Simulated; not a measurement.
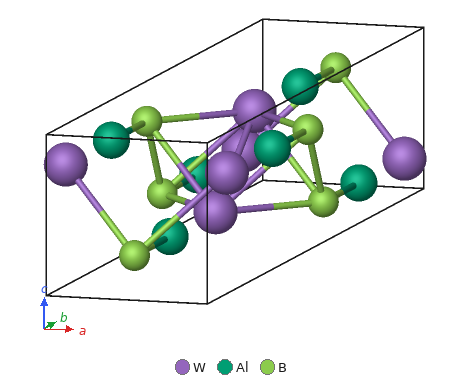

The figure gives a ball-and-stick picture of the atoms, viewed slightly off an axis. The lines enclose the conventional unit cell; boundary atoms appear with their images. Cell: a = 3.21 Å, b = 13.94 Å, c = 3.11 Å, α = 90.00°, β = 90.00°, γ = 90.00°.

This is a structure as deposited in the Crystallography Open Database, scaled to 100.7 % of the listed volume, not relaxed. The program was used for an electronic-structure calculation on it.

**Describe the arrangement of the atoms.**

The material is AlBW. The atoms follow space group Cmcm (No. 63); the Bravais lattice is base-centred orthorhombic. Cell content: 4 Al, 4 B, 4 W, that is 4 formula units.

Electronic-structure method: DFT, PAW plane waves, LDA, spin-orbit. Parameters: a 420 eV plane-wave basis, k-points about 0.34 Å⁻¹ apart, Fermi-Dirac smearing of 0.1 eV, no moments seeded, so the run stays non-magnetic, spinor wavefunctions.

**Does it come out as a metal, or with a gap?**

A metal: bands cross the Fermi level.

**How charged are the atoms, by the Bader scheme?**

Al +1.18 e; B -0.83 e; W -0.36 e.

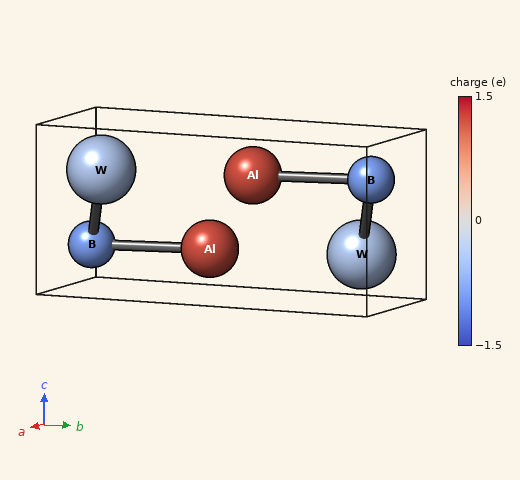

The atoms coloured by those charges. The run's cell of 6 atoms is drawn, so axes and origin can differ from the first picture.

**Can this geometry be taken as optimised?**

No. The largest force is 0.36 eV/Å, on B. The pressure is -7.4 GPa, so the cell would contract.

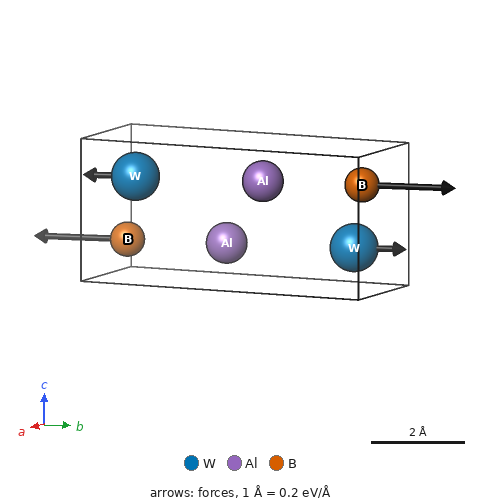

The forces as arrows. The run's cell of 6 atoms is drawn, so axes and origin can differ from the first picture.

The run behind this (6 atoms in its input) took 52 s of wall time on 2 threads (processor not recorded). The program was a development build.
